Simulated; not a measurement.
**N-butylpyridinium bromide (C9H14BrN): single points with varied inputs**

Aim: run N-butylpyridinium bromide (C9H14BrN) under a spread of inputs, and see what each costs and gives.

Program: an electronic-structure code, Gaussian basis. Level of theory: the settings change from run to run. These are calculated values, not measurements.

## (1) The relaxed structure

The structure was relaxed beforehand with r2SCAN-D4/def2-SVP.

SMILES `CCCC[n+]1ccccc1.[Br-]`, 25 atoms, charge 0, spin multiplicity 1.

Atoms are counted from 1 here; the program's logs count them from 0.

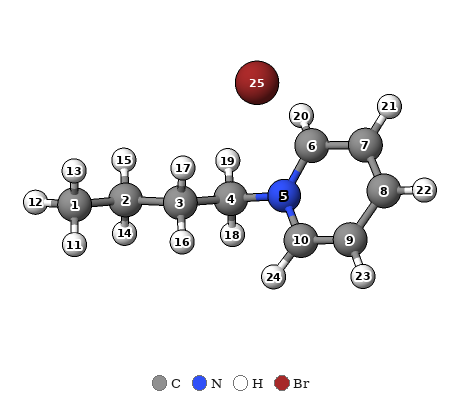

The structure; carbon grey, nitrogen blue, hydrogen white, bromine red; atoms are numbered from 1 in the order of the file.

As a file:

```
C    -3.7380    0.3287    0.8714
C    -2.7579   -0.2526   -0.1408
C    -1.3022   -0.0620    0.2791
C    -0.3393   -0.6689   -0.7374
N     1.0731   -0.3952   -0.4352
C     1.7502    0.5394   -1.1801
C     3.1419    0.7077   -0.9249
C     3.7193    0.1262    0.1758
C     2.9293   -0.6843    1.0369
C     1.6223   -0.9210    0.7008
H    -3.6283   -0.1531    1.8568
H    -4.7810    0.1918    0.5474
H    -3.5673    1.4081    1.0100
H    -2.9673   -1.3290   -0.2911
H    -2.9130    0.2277   -1.1243
H    -1.1394   -0.5234    1.2704
H    -1.0645    1.0111    0.3767
H    -0.4686   -1.7633   -0.8049
H    -0.5363   -0.2483   -1.7343
H     1.3385    0.7340   -2.1680
H     3.7032    1.3587   -1.5975
H     4.7794    0.2825    0.3913
H     3.3459   -1.1391    1.9370
H     0.9638   -1.5613    1.2914
Br    0.8363    2.7853   -0.6065
```

## (2) LC-wPBE/def2-mTZVPP

This run has a grid of angular degree 23.

Input file in.yaml:

```yaml
crystal:
  periodic: [false, false, false]
  atoms:
    - {symbol: C, position_ang: [-3.738041, 0.328750, 0.871375]}
    - {symbol: C, position_ang: [-2.757902, -0.252625, -0.140838]}
    - {symbol: C, position_ang: [-1.302241, -0.061984, 0.279111]}
    - {symbol: C, position_ang: [-0.339253, -0.668895, -0.737353]}
    - {symbol: N, position_ang: [1.073086, -0.395201, -0.435179]}
    - {symbol: C, position_ang: [1.750237, 0.539405, -1.180124]}
    - {symbol: C, position_ang: [3.141942, 0.707736, -0.924872]}
    - {symbol: C, position_ang: [3.719289, 0.126182, 0.175754]}
    - {symbol: C, position_ang: [2.929330, -0.684263, 1.036947]}
    - {symbol: C, position_ang: [1.622256, -0.920987, 0.700845]}
    - {symbol: H, position_ang: [-3.628313, -0.153060, 1.856818]}
    - {symbol: H, position_ang: [-4.781033, 0.191841, 0.547378]}
    - {symbol: H, position_ang: [-3.567331, 1.408145, 1.009996]}
    - {symbol: H, position_ang: [-2.967302, -1.329025, -0.291102]}
    - {symbol: H, position_ang: [-2.912978, 0.227747, -1.124350]}
    - {symbol: H, position_ang: [-1.139352, -0.523410, 1.270402]}
    - {symbol: H, position_ang: [-1.064500, 1.011124, 0.376699]}
    - {symbol: H, position_ang: [-0.468645, -1.763350, -0.804927]}
    - {symbol: H, position_ang: [-0.536327, -0.248321, -1.734306]}
    - {symbol: H, position_ang: [1.338465, 0.733963, -2.167976]}
    - {symbol: H, position_ang: [3.703225, 1.358736, -1.597523]}
    - {symbol: H, position_ang: [4.779430, 0.282507, 0.391306]}
    - {symbol: H, position_ang: [3.345875, -1.139073, 1.936974]}
    - {symbol: H, position_ang: [0.963758, -1.561287, 1.291431]}
    - {symbol: Br, position_ang: [0.836325, 2.785343, -0.606475]}
basis:
  gaussian: {orbitals: def2-mTZVPP, final_grid: {core_spheres: 8, valence_spheres: 7, degree: 23}}
hamiltonian: {xc: {name: LC-wPBE}}
scf: {omitted_lower_state_checks: [starts]}
output: {forces: true}
```

The run is started by

```sh
dft run in.yaml --threads 4 --pin off --events-out ev --progress --plain --max-ram 6963MiB
```

Log:

```text
Functional definition: LC-wPBE
  name "LC-wPBE"
  cite "Vydrov & Scuseria, J. Chem. Phys. 125, 234109 (2006) doi:10.1063/1.2409292"
  cite "Heyd & Scuseria, J. Chem. Phys. 120, 7274 (2004) doi:10.1063/1.1668634"
  cite "Ernzerhof & Perdew, J. Chem. Phys. 109, 3313 (1998) doi:10.1063/1.476928"
  cite "Perdew, Burke & Ernzerhof, Phys. Rev. Lett. 77, 3865 (1996) doi:10.1103/PhysRevLett.77.3865"
  parent pbe
  parameter omega = 0.4/bohr
  exchange = pbe_x_sr(omega) + exact_x_lr(omega)
  correlation = pbe_c
these checks for a lower state are left out or cut short: starts
2988 factors; their error is unknown
901 factors; integrals over basis functions are off by at most 2.4e-5 eV
mean field evaluation 1: about -81077.6453 eV, gradient 5.1e1 eV
mean field evaluation 2: about -81081.6906 eV, gradient 3.1e1 eV
mean field evaluation 4: about -81083.8338 eV, gradient 1.9e0 eV
mean field evaluation 8: about -81083.8588 eV, gradient 1.1e-1 eV
mean field evaluation 16: about -81083.7557 eV, gradient 6.9e-4 eV
mean field -81083.75565231 eV, -2979.7730596787 hartree, gradient 5.2e-5 eV, S^2 0.000000; 0 other end points of the search recorded, 0 dependent functions left out
the calculation of the forces begins
reference -81083.75565231 eV, -2979.7730596790 hartree; 55, 55 occupied and 246, 246 virtual orbitals, 2988 factors
Total energy: -81083.75565231 eV, -2979.7730596790 hartree
Atom 0 at    -3.738041     0.328750     0.871375 Å, force    -0.093517     0.084533     0.161397 eV/Å
Atom 1 at    -2.757902    -0.252625    -0.140838 Å, force     0.002802    -0.151369    -0.290296 eV/Å
Atom 2 at    -1.302241    -0.061984     0.279111 Å, force     0.126142     0.144884     0.224879 eV/Å
Atom 3 at    -0.339253    -0.668895    -0.737353 Å, force    -0.106409    -0.165578    -0.212255 eV/Å
Atom 4 at     1.073086    -0.395201    -0.435179 Å, force     0.452484     0.593770    -0.109301 eV/Å
Atom 5 at     1.750237     0.539405    -1.180124 Å, force    -0.122316    -0.700986     0.346723 eV/Å
Atom 6 at     3.141942     0.707736    -0.924872 Å, force     0.222453    -0.273544     0.526045 eV/Å
Atom 7 at     3.719289     0.126182     0.175754 Å, force    -0.498093     0.215318    -0.536895 eV/Å
Atom 8 at     2.929330    -0.684263     1.036947 Å, force    -0.652299    -0.076145    -0.215496 eV/Å
Atom 9 at     1.622256    -0.920987     0.700845 Å, force     0.670470     0.215987    -0.012844 eV/Å
Atom 10 at    -3.628313    -0.153060     1.856818 Å, force    -0.024278     0.130086    -0.301205 eV/Å
Atom 11 at    -4.781033     0.191841     0.547378 Å, force     0.315720     0.031046     0.075725 eV/Å
Atom 12 at    -3.567331     1.408145     1.009996 Å, force    -0.039153    -0.319376    -0.056973 eV/Å
Atom 13 at    -2.967302    -1.329025    -0.291102 Å, force     0.056090     0.343805     0.079620 eV/Å
Atom 14 at    -2.912978     0.227747    -1.124350 Å, force     0.035001    -0.127830     0.331074 eV/Å
Atom 15 at    -1.139352    -0.523410     1.270402 Å, force    -0.064518     0.133372    -0.309559 eV/Å
Atom 16 at    -1.064500     1.011124     0.376699 Å, force    -0.098046    -0.342969    -0.025912 eV/Å
Atom 17 at    -0.468645    -1.763350    -0.804927 Å, force     0.060024     0.343457     0.025580 eV/Å
Atom 18 at    -0.536327    -0.248321    -1.734306 Å, force     0.056756    -0.111029     0.293714 eV/Å
Atom 19 at     1.338465     0.733963    -2.167976 Å, force     0.110162    -0.021983     0.340240 eV/Å
Atom 20 at     3.703225     1.358736    -1.597523 Å, force    -0.171676    -0.216122     0.231243 eV/Å
Atom 21 at     4.779430     0.282507     0.391306 Å, force    -0.331845    -0.048400    -0.082924 eV/Å
Atom 22 at     3.345875    -1.139073     1.936974 Å, force    -0.129014     0.149840    -0.286586 eV/Å
Atom 23 at     0.963758    -1.561287     1.291431 Å, force     0.218712     0.209630    -0.195026 eV/Å
Atom 24 at     0.836325     2.785343    -0.606475 Å, force     0.004349    -0.040399    -0.000966 eV/Å
Dipole moment:     0.212427    -1.544990     0.080035 e Å
Checks for a lower state left out: starts
```

Wall time 9.5 s (4 threads of Arm Neoverse V1, shared host); peak memory 1 GiB.

Largest force 0.792 eV/Å, dipole 7.50 D.

## (3) r2SCANh/def2-TZVP

Options: D3(BJ) dispersion.

in.yaml, as its differences from that of step 2:

```diff
@@ -29,4 +29,4 @@
 basis:
-  gaussian: {orbitals: def2-mTZVPP, final_grid: {core_spheres: 8, valence_spheres: 7, degree: 23}}
-hamiltonian: {xc: {name: LC-wPBE}}
+  gaussian: {orbitals: def2-TZVP}
+hamiltonian: {xc: {name: r2SCANh}, dispersion: d3bj}
 scf: {omitted_lower_state_checks: [starts]}
```

Same command.

Log:

```text
Warning: the engine holds no damping parameters fitted to this dispersion correction and functional, so the run takes those fitted to r2scanh beside the three-body term, which d3bj leaves out (hamiltonian.dispersion, under Limitations)
Functional definition: r2SCANh
  name "r2SCANh"
  cite "Bursch, Neugebauer, Ehlert & Grimme, J. Chem. Phys. 156, 134105 (2022) doi:10.1063/5.0086040"
  cite "Furness, Kaplan, Ning, Perdew & Sun, J. Phys. Chem. Lett. 11, 8208 (2020) doi:10.1021/acs.jpclett.0c02405"
  cite "Furness, Kaplan, Ning, Perdew & Sun, J. Phys. Chem. Lett. 11, 9248 (2020) doi:10.1021/acs.jpclett.0c03077"
  parent r2scan
  parameter a = 0.1
  parameter k0 = 0.174
  parameter k1 = 0.065
  parameter a1 = 4.9479
  exchange = (1 - a)*r2scan_x(k0 = k0, k1 = k1, a1 = a1) + a*exact_x
  correlation = r2scan_c
these checks for a lower state are left out or cut short: starts
2782 factors; their error is unknown
mean field evaluation 1: about -81074.5590 eV, gradient 8.9e1 eV
mean field evaluation 2: about -81060.2948 eV, gradient 1.1e2 eV
mean field evaluation 4: about -81093.7808 eV, gradient 1.2e1 eV
mean field evaluation 8: about -81094.1582 eV, gradient 4.4e-1 eV
mean field evaluation 16: about -81094.2502 eV, gradient 4.9e-3 eV
mean field -81094.25020768 eV, -2980.1587274752 hartree, gradient 3.4e-5 eV, S^2 0.000000; 0 other end points of the search recorded, 0 dependent functions left out
the calculation of the forces begins
reference -81094.25022334 eV, -2980.1587280506 hartree; 55, 55 occupied and 387, 387 virtual orbitals, 2782 factors
Total energy: -81094.49829124 eV, -2980.1678443779 hartree
Atom 0 at    -3.738041     0.328750     0.871375 Å, force    -0.139356     0.107275     0.184940 eV/Å
Atom 1 at    -2.757902    -0.252625    -0.140838 Å, force    -0.024426    -0.144757    -0.284916 eV/Å
Atom 2 at    -1.302241    -0.061984     0.279111 Å, force     0.093274     0.167176     0.252845 eV/Å
Atom 3 at    -0.339253    -0.668895    -0.737353 Å, force    -0.117691    -0.157975    -0.252103 eV/Å
Atom 4 at     1.073086    -0.395201    -0.435179 Å, force     0.272672     0.201384     0.066159 eV/Å
Atom 5 at     1.750237     0.539405    -1.180124 Å, force     0.116603    -0.388242    -0.042598 eV/Å
Atom 6 at     3.141942     0.707736    -0.924872 Å, force     0.029466    -0.055528     0.149697 eV/Å
Atom 7 at     3.719289     0.126182     0.175754 Å, force    -0.168845     0.037041    -0.151714 eV/Å
Atom 8 at     2.929330    -0.684263     1.036947 Å, force    -0.185680    -0.003889    -0.086067 eV/Å
Atom 9 at     1.622256    -0.920987     0.700845 Å, force     0.186069     0.054654     0.018536 eV/Å
Atom 10 at    -3.628313    -0.153060     1.856818 Å, force    -0.018641     0.138342    -0.317617 eV/Å
Atom 11 at    -4.781033     0.191841     0.547378 Å, force     0.336955     0.034982     0.086489 eV/Å
Atom 12 at    -3.567331     1.408145     1.009996 Å, force    -0.037135    -0.342811    -0.057819 eV/Å
Atom 13 at    -2.967302    -1.329025    -0.291102 Å, force     0.066549     0.337442     0.069528 eV/Å
Atom 14 at    -2.912978     0.227747    -1.124350 Å, force     0.053499    -0.133095     0.323139 eV/Å
Atom 15 at    -1.139352    -0.523410     1.270402 Å, force    -0.057221     0.130646    -0.313279 eV/Å
Atom 16 at    -1.064500     1.011124     0.376699 Å, force    -0.098581    -0.359789    -0.029635 eV/Å
Atom 17 at    -0.468645    -1.763350    -0.804927 Å, force     0.053722     0.350071     0.042421 eV/Å
Atom 18 at    -0.536327    -0.248321    -1.734306 Å, force     0.066925    -0.118579     0.318520 eV/Å
Atom 19 at     1.338465     0.733963    -2.167976 Å, force     0.132421    -0.043696     0.417090 eV/Å
Atom 20 at     3.703225     1.358736    -1.597523 Å, force    -0.216115    -0.245817     0.269484 eV/Å
Atom 21 at     4.779430     0.282507     0.391306 Å, force    -0.396456    -0.055832    -0.082907 eV/Å
Atom 22 at     3.345875    -1.139073     1.936974 Å, force    -0.165657     0.171440    -0.347420 eV/Å
Atom 23 at     0.963758    -1.561287     1.291431 Å, force     0.245150     0.252025    -0.241751 eV/Å
Atom 24 at     0.836325     2.785343    -0.606475 Å, force    -0.027501     0.067532     0.008977 eV/Å
Dipole moment:     0.175874    -1.415060     0.074660 e Å
Checks for a lower state left out: starts
```

Wall time 41 s (4 threads of Arm Neoverse V1, shared host); peak memory 1.6 GiB.

Largest force 0.440 eV/Å, dipole 6.86 D.

## (4) r2SCAN50/def2-TZVP

Set apart from the defaults: multiplicity 3, density fitting with def2-universal-jkfit, D3(BJ) dispersion.

in.yaml, as its differences from that of step 3:

```diff
@@ -29,5 +29,5 @@
 basis:
-  gaussian: {orbitals: def2-TZVP}
-hamiltonian: {xc: {name: r2SCANh}, dispersion: d3bj}
+  gaussian: {orbitals: def2-TZVP, fitting: {mean_field: def2-universal-jkfit}}
+magnetization: {spin_polarized: true, initial_magnetization: 2}
+hamiltonian: {xc: {name: r2SCAN50}, dispersion: d3bj}
 scf: {omitted_lower_state_checks: [starts]}
-output: {forces: true}
```

Launched as before.

Log:

```text
Warning: the engine holds no damping parameters fitted to this dispersion correction and functional, so the run takes those fitted to r2scan50 beside the three-body term, which d3bj leaves out (hamiltonian.dispersion, under Limitations)
Functional definition: r2SCAN50
  name "r2SCAN50"
  cite "Bursch, Neugebauer, Ehlert & Grimme, J. Chem. Phys. 156, 134105 (2022) doi:10.1063/5.0086040"
  cite "Furness, Kaplan, Ning, Perdew & Sun, J. Phys. Chem. Lett. 11, 8208 (2020) doi:10.1021/acs.jpclett.0c02405"
  cite "Furness, Kaplan, Ning, Perdew & Sun, J. Phys. Chem. Lett. 11, 9248 (2020) doi:10.1021/acs.jpclett.0c03077"
  parent r2scan
  parameter a = 0.5
  parameter k0 = 0.174
  parameter k1 = 0.065
  parameter a1 = 4.9479
  exchange = (1 - a)*r2scan_x(k0 = k0, k1 = k1, a1 = a1) + a*exact_x
  correlation = r2scan_c
these checks for a lower state are left out or cut short: starts
1270 factors; integrals over basis functions are off by at most 3.9e-1 eV
mean field evaluation 1: about -81079.0927 eV, gradient 4.7e1 eV
mean field evaluation 2: about -81081.1909 eV, gradient 4.2e1 eV
mean field evaluation 4: about -81089.9614 eV, gradient 3.5e0 eV
mean field evaluation 8: about -81090.0352 eV, gradient 2.6e-1 eV
mean field evaluation 16: about -81090.0384 eV, gradient 9.2e-3 eV
mean field evaluation 32: about -81090.0385 eV, gradient 3.5e-4 eV
mean field -81090.03848620 eV, -2980.0039495657 hartree, gradient 8.2e-6 eV, S^2 2.035786; 0 other end points of the search recorded, 0 dependent functions left out
reference -81090.03849791 eV, -2980.0039499960 hartree; 56, 54 occupied and 386, 388 virtual orbitals, 1270 factors
Total energy: -81090.33466240 eV, -2980.0148338403 hartree
Checks for a lower state left out: starts
```

Wall time 2.2 min (4 threads of Arm Neoverse V1, shared host); peak memory 2.3 GiB.

⟨S²⟩ 2.036.

## (5) B2GP-PLYP/6-31G*

Set apart from the defaults: relativity set to scalar, the search for lower states set to off.

in.yaml, as its differences from that of step 4:

```diff
@@ -29,5 +29,4 @@
 basis:
-  gaussian: {orbitals: def2-TZVP, fitting: {mean_field: def2-universal-jkfit}}
-magnetization: {spin_polarized: true, initial_magnetization: 2}
-hamiltonian: {xc: {name: r2SCAN50}, dispersion: d3bj}
-scf: {omitted_lower_state_checks: [starts]}
+  gaussian: {orbitals: "6-31G*"}
+hamiltonian: {xc: {name: B2GP-PLYP}, pseudopotentials: {relativity: scalar}}
+scf: {lower_state_search: off}
```

Same command.

Log:

```text
Functional definition: B2GP-PLYP
  name "B2GP-PLYP"
  cite "Karton, Tarnopolsky, Lamère, Schatz & Martin, J. Phys. Chem. A 112, 12868 (2008) doi:10.1021/jp801805p"
  cite "Becke, Phys. Rev. A 38, 3098 (1988) doi:10.1103/PhysRevA.38.3098"
  cite "Lee, Yang & Parr, Phys. Rev. B 37, 785 (1988) doi:10.1103/PhysRevB.37.785"
  parameter a = 0.65
  parameter c = 0.36
  exchange = (1 - a)*b88_x + a*exact_x
  correlation = (1 - c)*lyp_c + c*(mp2_os + mp2_ss)
these checks for a lower state are left out or cut short: stability, starts, cluster_reference, orbital_swaps, neighbouring_geometries, increment
2220 factors; integrals over basis functions are off by at most 8.2e-4 eV
mean field evaluation 1: about -81723.9714 eV, gradient 4.4e1 eV
mean field evaluation 2: about -81724.0709 eV, gradient 4.4e1 eV
mean field evaluation 4: about -81729.0599 eV, gradient 5.9e0 eV
mean field evaluation 8: about -81729.1435 eV, gradient 5.4e-1 eV
mean field evaluation 16: about -81729.1447 eV, gradient 2.6e-4 eV
mean field -81729.14472340 eV, -3003.4906705811 hartree, gradient 4.5e-6 eV, S^2 0.000000; 0 other end points of the search recorded, 0 dependent functions left out
19 core orbitals not correlated: weight in the atoms' cores, before any rotation towards them, 0.999 or more for the frozen orbitals, at most 0.000 for the correlated occupied ones
reference -81729.14486907 eV, -3003.4906759344 hartree; 36, 36 occupied and 158, 158 virtual orbitals, 2220 factors
second order -50.29226267 eV of doubles, -0.00000000 eV of singles
Total energy: -81747.25008364 eV, -3004.1560302974 hartree
Relativity: scalar
Checks for a lower state left out: stability, starts, cluster_reference, orbital_swaps, neighbouring_geometries, increment
```

It took 7 s on 4 threads of Arm Neoverse V1, shared host; peak memory 0.66 GiB.

## (6) All runs side by side

```
              level  charge  multiplicity  geometry  functions  energy (eV)     time
LC-wPBE/def2-mTZVPP       0             1   relaxed        301   -81083.756    9.5 s
  r2SCANh/def2-TZVP       0             1   relaxed        442   -81094.498     41 s
 r2SCAN50/def2-TZVP       0             3   relaxed        442   -81090.335  2.2 min
   B2GP-PLYP/6-31G*       0             1   relaxed        213   -81747.250      7 s
```

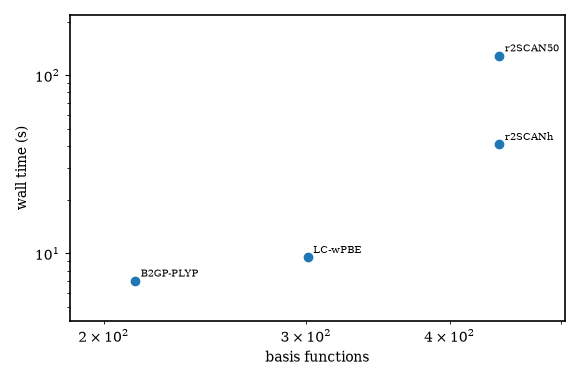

Wall time against the number of basis functions (shared host).

## (7) Outcome

```
                                         quantity                        value
                                             runs                            4
                                         quickest        B2GP-PLYP/6-31G*, 7 s
                                          slowest  r2SCAN50/def2-TZVP, 2.2 min
spread of total energies, same state and geometry                     663.5 eV
                  dipole, same state and geometry               6.86 to 7.50 D
```

What this shows: r2SCAN50/def2-TZVP took 18 times as long as B2GP-PLYP/6-31G*. The jobs differ in tasks and options as well as level. Total energies at one charge and spin differ by 663 eV between levels, so only differences within one level mean anything. Some of these runs are scalar-relativistic and others not, which shifts the totals of all-electron atoms past neon by several eV an atom and more; core potentials, where a basis has them, take the core out of the total altogether. At the r2SCAN-D4/def2-SVP geometry and in the same state, the sound runs without point charges leave forces up to 0.79 eV/Å (LC-wPBE/def2-mTZVPP).
